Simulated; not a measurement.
**Mg: energies, forces and stress near the listed structure**

How do energy, forces, pressure and gap of Mg change under random distortions, further strains and shifts, swapped elements, distortions that keep the symmetry? Each case is one self-consistent run.

Computed with an electronic-structure code (DFT PBEsol, scalar-relativistic, plane waves, PAW, unless a step's input says otherwise).

## Step 1: Starting point

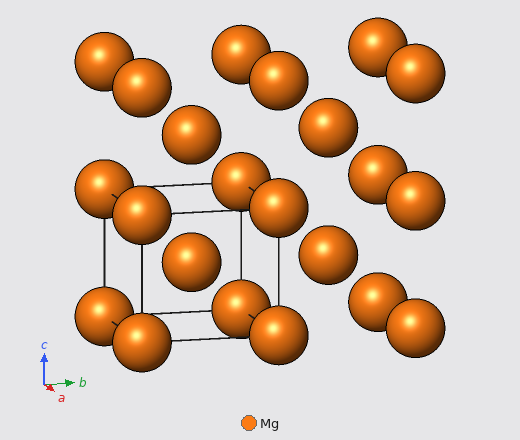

Start, viewed slightly off an axis; magnesium orange. 1×2×2 cells are drawn. Atoms on the faces are drawn again on the opposite ones. The cell drawn here is the conventional one.

Coordinates:

```cif
data_structure
_symmetry_space_group_name_H-M 'I4/mmm'
_symmetry_Int_Tables_number 139
_cell_length_a 3.6720
_cell_length_b 3.6720
_cell_length_c 3.3588
_cell_angle_alpha 90.000
_cell_angle_beta 90.000
_cell_angle_gamma 90.000
_cell_volume 45.29
loop_
_atom_site_label
_atom_site_type_symbol
_atom_site_symmetry_multiplicity
_atom_site_Wyckoff_symbol
_atom_site_fract_x
_atom_site_fract_y
_atom_site_fract_z
_atom_site_occupancy
Mg1 Mg 2 a 0.00000 0.00000 0.00000 1
```

The structure comes from the Materials Project (structure only).

## Step 2: A distortion that keeps the symmetry

Against the listed cell: strain xx, yy, zz, yz, xz, xy = -3.7, -3.7, +2.3, +0.0, +0.0, +0.0 %.

The input, input.yaml:

```yaml
crystal:
  lattice:
    - [-1.7672888232, 1.7672888232, 1.7173249628]
    - [1.7672888232, -1.7672888232, 1.7173249628]
    - [1.7672888232, 1.7672888232, -1.7173249628]
  atoms:
    - { symbol: Mg, position: [0.0, 0.0, 0.0] }
basis:
  ecutwfc: 420
kpoints:
  mp_grid: { grid: [16, 16, 16] }
hamiltonian:
  xc: pbesol
scf:
  occupations: { method: gaussian, width: 0.1 }
output:
  forces: true
  stress: true
  eigenvalues: true
  populations: true
```

Run with:

```
$ dft run input.yaml --threads 1 --pin off --max-ram 1331MiB --backend cpu --events-out ev --progress --plain --runs-dir out
```

The log of the run (excerpt; [...] marks lines left out):

```text
Warning: RAYON_NUM_THREADS=1 ignored (pool sized by the plan → 1); use --threads N
[...]
Pseudopotentials: kind: paw
Pseudopotential: Mg, paw, valence charge 10, recommended cutoff 420 eV (normal), Mg.paw
Functional definition: PBEsol
[...]
Crystal: 1 atoms, lattice volume = 21.455 Å³
Basis set: ecut = 420 eV, 413 PW (Γ), exchange–correlation on 48×48×48 points (8 copies of the dense FFT grid, shifted against one another)
Bands: 9, of which v1, the nominal top of the filled ones, is band 5 counted from 1 (4 counted from 0)
Symmetry: 16 space group operations
Space group: I4/mmm (ITA 139), of the structure as read, at distance tolerance 2.8e-5 Å
k-points: 349 of 4096
[...]
SCF iter   1: F=—  HF=-1912.017701 eV  |F-HF|=—  |Δ(HF+E_count)|=         —  Δρ=2.11e-3  dr2=3.70e-4  ethr=1.77e-3  ⟨swp⟩=5.4  Hψ=21986  notcnv=0
[...]
SCF iter   6: F=-1912.017176 eV  HF=-1912.017176 eV  |F-HF|=2.05e-12  |Δ(HF+E_count)|=   1.22e-9  Δρ=8.39e-8  dr2=1.10e-12  ethr=1.41e-11  ⟨swp⟩=2.0  Hψ=9610  notcnv=0
[...]
SCF converged after 6 iterations
Free energy (F): -1912.017176 eV
[...]
E sigma→0 (E₀):  -1912.015757 eV
Entropy (-TS):   -0.002839 eV (-2.839 meV/atom)
Fermi energy:    6.214442 eV
[...]
--- Forces (eV/Å), atoms counted from 1 ---
  atom   1  Mg     0.00000000     0.00000000     0.00000000
[...]
--- Stress (GPa, compression-positive) ---
        1.883950       0.000000       0.000000
        0.000000       1.883950      -0.000000
        0.000000      -0.000000       1.966717
  P = ⅓ Tr σ = 1.9115 GPa (19.115 kbar)
--- Band table (eV; the first three rows and the last of 349) ---
  k-point 0: bands = ["-69.4072", "-36.3276", "-36.3276", "-36.3250", "-1.0451", "19.2800", "19.8824", "19.8824", "21.4310"]
[...]
--- Löwdin populations: 1 site ---
  site symbol       q [e]
     0     Mg      9.4597
  spilling = 0.054034 (of n_electrons = 10.000000)
```

It took 11 s on 1 thread of an x86-64 CPU, shared host; peak memory 0.34 GiB.

By site:

```csv
atom,Löwdin electrons
Mg1,9.46
```

The Löwdin counts miss 0.54 of the 10 electrons, which the atomic orbitals do not span, so they are no charges.

## Step 3: Random moves and strain, cell strained

The change: strain xx, yy, zz, yz, xz, xy = -1.9, -1.9, -6.4, -2.3, +0.0, +0.4 %.

The input, input.yaml:

```yaml
crystal:
  lattice:
    - [-1.7951369798, 1.7548360985, 1.528756003]
    - [1.7958423295, -1.8334993828, 1.6155249675]
    - [1.8081725204, 1.8465349234, -1.614753851]
  atoms:
    - { symbol: Mg, position: [0.0, 0.0, 0.0] }
basis:
  ecutwfc: 420
kpoints:
  mp_grid: { grid: [16, 16, 14] }
hamiltonian:
  xc: pbesol
scf:
  occupations: { method: gaussian, width: 0.1 }
output:
  forces: true
  stress: true
  eigenvalues: true
  populations: true
```

Run with:

```
$ dft run input.yaml --threads 1 --pin off --max-ram 1331MiB --backend cpu --events-out ev --progress --plain --runs-dir out
```

The log of the run (excerpt; [...] marks lines left out):

```text
Warning: RAYON_NUM_THREADS=1 ignored (pool sized by the plan → 1); use --threads N
[...]
[... 3 set-up lines as earlier in the session ...]
[...]
Crystal: 1 atoms, lattice volume = 20.393 Å³
Basis set: ecut = 420 eV, 383 PW (Γ), exchange–correlation on 40×48×48 points (8 copies of the dense FFT grid, shifted against one another)
Bands: 9, of which v1, the nominal top of the filled ones, is band 5 counted from 1 (4 counted from 0)
Symmetry: 2 space group operations
Space group: P-1 (ITA 2), of the structure as read, at distance tolerance 2.7e-5 Å
k-points: 1796 of 3584
[...]
SCF iter   1: F=—  HF=-1911.984778 eV  |F-HF|=—  |Δ(HF+E_count)|=         —  Δρ=2.33e-3  dr2=4.66e-4  ethr=1.77e-3  ⟨swp⟩=5.3  Hψ=113718  notcnv=0
[...]
SCF iter   6: F=-1911.984151 eV  HF=-1911.984151 eV  |F-HF|=9.09e-13  |Δ(HF+E_count)|=  6.16e-11  Δρ=4.60e-8  dr2=1.82e-13  ethr=3.22e-12  ⟨swp⟩=1.6  Hψ=41101  notcnv=0
[...]
SCF converged after 6 iterations
Free energy (F): -1911.984151 eV
[...]
E sigma→0 (E₀):  -1911.983189 eV
Entropy (-TS):   -0.001924 eV (-1.924 meV/atom)
Fermi energy:    6.630590 eV
[...]
--- Forces (eV/Å), atoms counted from 1 ---
  atom   1  Mg     0.00000000     0.00000000     0.00000000
[...]
--- Stress (GPa, compression-positive) ---
        4.047499      -0.421185       0.000408
       -0.421185       4.060474       1.998865
        0.000408       1.998865       6.109159
  P = ⅓ Tr σ = 4.7390 GPa (47.390 kbar)
--- Band table (eV; the first three rows and the last of 1796) ---
  k-point 0: bands = ["-68.8817", "-35.8009", "-35.7995", "-35.7883", "-0.8254", "18.6202", "20.7809", "21.2974", "21.6359"]
[...]
--- Löwdin populations: 1 site ---
  site symbol       q [e]
     0     Mg      9.4563
  spilling = 0.054373 (of n_electrons = 10.000000)
```

It took 49 s on 1 thread of an x86-64 CPU, shared host; peak memory 0.6 GiB.

Per atom:

```csv
atom,Löwdin electrons
Mg1,9.46
```

The Löwdin counts miss 0.54 of the 10 electrons, which the atomic orbitals do not span, so they are no charges.

## Step 4: One element swapped, cell strained: Mg → Sr, first probe

Against the listed cell: Sr takes all sites of Mg, and lengths are scaled by 1.230 as a first guess of the size; strain xx, yy, zz, yz, xz, xy = -3.6, -3.6, -3.6, +0.0, +0.0, +0.0 %.

The input, input.yaml:

```yaml
crystal:
  lattice:
    - [-2.1770018402, 2.1770018402, 1.9913302338]
    - [2.1770018402, -2.1770018402, 1.9913302338]
    - [2.1770018402, 2.1770018402, -1.9913302338]
  atoms:
    - { symbol: Sr, position: [0.0, 0.0, 0.0] }
basis:
  ecutwfc: 420
kpoints:
  mp_grid: { grid: [6, 6, 6] }
hamiltonian:
  xc: pbesol
scf:
  occupations: { method: gaussian, width: 0.1 }
output:
  forces: true
  stress: true
  eigenvalues: true
```

Run with:

```
$ dft run input.yaml --threads 1 --pin off --max-ram 1331MiB --backend cpu --events-out ev --progress --plain --runs-dir out
```

The log of the run (excerpt; [...] marks lines left out):

```text
[...]
SCF converged after 6 iterations
Free energy (F): -3491.996825 eV
[...]
E sigma→0 (E₀):  -3491.995152 eV
Entropy (-TS):   -0.003346 eV (-3.346 meV/atom)
Fermi energy:    8.001321 eV
[...]
--- Forces (eV/Å), atoms counted from 1 ---
  atom   1  Sr     0.00000000    -0.00000000    -0.00000000
[...]
--- Stress (GPa, compression-positive) ---
        5.752719       0.000000       0.000000
        0.000000       5.752719       0.000000
        0.000000      -0.000000       7.460022
  P = ⅓ Tr σ = 6.3218 GPa (63.218 kbar)
--- Band table (eV; the first three rows and the last of 30) ---
  k-point 0: bands = ["-27.8421", "-9.5700", "-9.5700", "-9.5582", "3.9011", "10.3491", "11.1413", "11.1413", "12.1126"]
[...]
```

Wall time 2 s (1 thread of an x86-64 CPU, shared host); peak memory 0.28 GiB.

## Step 5: Substitution of an element, cell strained: Mg → Sr

input.yaml, as its differences from that of step 4:

```diff
@@ -10,3 +10,3 @@
 kpoints:
-  mp_grid: { grid: [6, 6, 6] }
+  mp_grid: { grid: [14, 14, 14] }
 hamiltonian:
```

Run with:

```
$ dft run input.yaml --threads 1 --pin off --max-ram 1331MiB --backend cpu --events-out ev --progress --plain --runs-dir out
```

The log of the run (excerpt; [...] marks lines left out):

```text
Warning: RAYON_NUM_THREADS=1 ignored (pool sized by the plan → 1); use --threads N
[...]
[... 1 set-up line as earlier in the session ...]
Pseudopotential: Sr, paw, valence charge 10, recommended cutoff 420 eV (normal), Sr.paw
[... 1 set-up line as earlier in the session ...]
[...]
Crystal: 1 atoms, lattice volume = 37.750 Å³
Basis set: ecut = 420 eV, 711 PW (Γ), exchange–correlation on 50×50×50 points (8 copies of the dense FFT grid, shifted against one another)
Bands: 9, of which v1, the nominal top of the filled ones, is band 5 counted from 1 (4 counted from 0)
[... 1 set-up line as earlier in the session ...]
Space group: I4/mmm (ITA 139), of the structure as read, at distance tolerance 3.4e-5 Å
k-points: 244 of 2744
[...]
SCF iter   1: F=—  HF=-3491.998911 eV  |F-HF|=—  |Δ(HF+E_count)|=         —  Δρ=2.08e-3  dr2=1.10e-3  ethr=1.77e-3  ⟨swp⟩=6.2  Hψ=18855  notcnv=0
[...]
SCF iter   6: F=-3491.999947 eV  HF=-3491.999947 eV  |F-HF|=1.41e-9  |Δ(HF+E_count)|=   2.48e-9  Δρ=5.39e-6  dr2=5.63e-9  ethr=1.00e-9  ⟨swp⟩=6.0  Hψ=11481  notcnv=0
[...]
SCF converged after 6 iterations
Free energy (F): -3491.999947 eV
[...]
E sigma→0 (E₀):  -3491.997913 eV
Entropy (-TS):   -0.004070 eV (-4.070 meV/atom)
Fermi energy:    7.919123 eV
[...]
--- Forces (eV/Å), atoms counted from 1 ---
  atom   1  Sr     0.00000000    -0.00000000    -0.00000000
[...]
--- Stress (GPa, compression-positive) ---
        5.725807       0.000000       0.000000
        0.000000       5.725807      -0.000000
        0.000000      -0.000000       7.034933
  P = ⅓ Tr σ = 6.1622 GPa (61.622 kbar)
--- Band table (eV; the first three rows and the last of 244) ---
  k-point 0: bands = ["-27.8412", "-9.5652", "-9.5648", "-9.5648", "3.9011", "10.3523", "11.1396", "11.1396", "12.1078"]
[...]
```

Wall time 9.6 s (1 thread of an x86-64 CPU, shared host); peak memory 0.37 GiB.

## Step 6: Random moves and strain, cell strained

Against the listed cell: strain xx, yy, zz, yz, xz, xy = -2.1, -1.0, -2.3, -2.0, -1.4, -0.4 %.

The input, input.yaml:

```yaml
crystal:
  lattice:
    - [-1.8285803331, 1.7909469618, 1.6299240418]
    - [1.7798776165, -1.8581231226, 1.6501199497]
    - [1.8143697579, 1.8439125474, -1.703363707]
  atoms:
    - { symbol: Mg, position: [0.0, 0.0, 0.0] }
basis:
  ecutwfc: 420
kpoints:
  mp_grid: { grid: [16, 16, 14] }
hamiltonian:
  xc: pbesol
scf:
  occupations: { method: gaussian, width: 0.1 }
output:
  forces: true
  stress: true
  eigenvalues: true
  populations: true
```

Run with:

```
$ dft run input.yaml --threads 1 --pin off --max-ram 1331MiB --backend cpu --events-out ev --progress --plain --runs-dir out
```

The log of the run (excerpt; [...] marks lines left out):

```text
Warning: RAYON_NUM_THREADS=1 ignored (pool sized by the plan → 1); use --threads N
[...]
[... 3 set-up lines as earlier in the session ...]
[...]
Crystal: 1 atoms, lattice volume = 21.412 Å³
Basis set: ecut = 420 eV, 407 PW (Γ), exchange–correlation on 48×48×48 points (8 copies of the dense FFT grid, shifted against one another)
Bands: 9, of which v1, the nominal top of the filled ones, is band 5 counted from 1 (4 counted from 0)
[... 1 set-up line as earlier in the session ...]
Space group: P-1 (ITA 2), of the structure as read, at distance tolerance 2.8e-5 Å
k-points: 1796 of 3584
[...]
SCF iter   1: F=—  HF=-1912.010088 eV  |F-HF|=—  |Δ(HF+E_count)|=         —  Δρ=2.16e-3  dr2=4.21e-4  ethr=1.77e-3  ⟨swp⟩=5.4  Hψ=113532  notcnv=0
[...]
SCF iter   6: F=-1912.009552 eV  HF=-1912.009552 eV  |F-HF|=6.14e-12  |Δ(HF+E_count)|=   2.54e-9  Δρ=1.79e-7  dr2=5.27e-12  ethr=4.48e-11  ⟨swp⟩=2.0  Hψ=51989  notcnv=0
[...]
SCF converged after 6 iterations
Free energy (F): -1912.009552 eV
[...]
E sigma→0 (E₀):  -1912.008572 eV
Entropy (-TS):   -0.001959 eV (-1.959 meV/atom)
Fermi energy:    6.232788 eV
[...]
--- Forces (eV/Å), atoms counted from 1 ---
  atom   1  Mg     0.00000000     0.00000000     0.00000000
[...]
--- Stress (GPa, compression-positive) ---
        1.945411       0.451261       1.141495
        0.451261       2.160847       1.468976
        1.141495       1.468976       2.526685
  P = ⅓ Tr σ = 2.2110 GPa (22.110 kbar)
--- Band table (eV; the first three rows and the last of 1796) ---
  k-point 0: bands = ["-69.3835", "-36.3059", "-36.3049", "-36.2971", "-1.0378", "18.3872", "20.0213", "20.4299", "20.8769"]
[...]
--- Löwdin populations: 1 site ---
  site symbol       q [e]
     0     Mg      9.4597
  spilling = 0.054029 (of n_electrons = 10.000000)
```

Run time: 59 s. Hardware: 1 thread of an x86-64 CPU, shared host; peak memory 0.62 GiB.

By site:

```csv
atom,Löwdin electrons
Mg1,9.46
```

The Löwdin counts miss 0.54 of the 10 electrons, which the atomic orbitals do not span, so they are no charges.

[end of part 1 of 2]
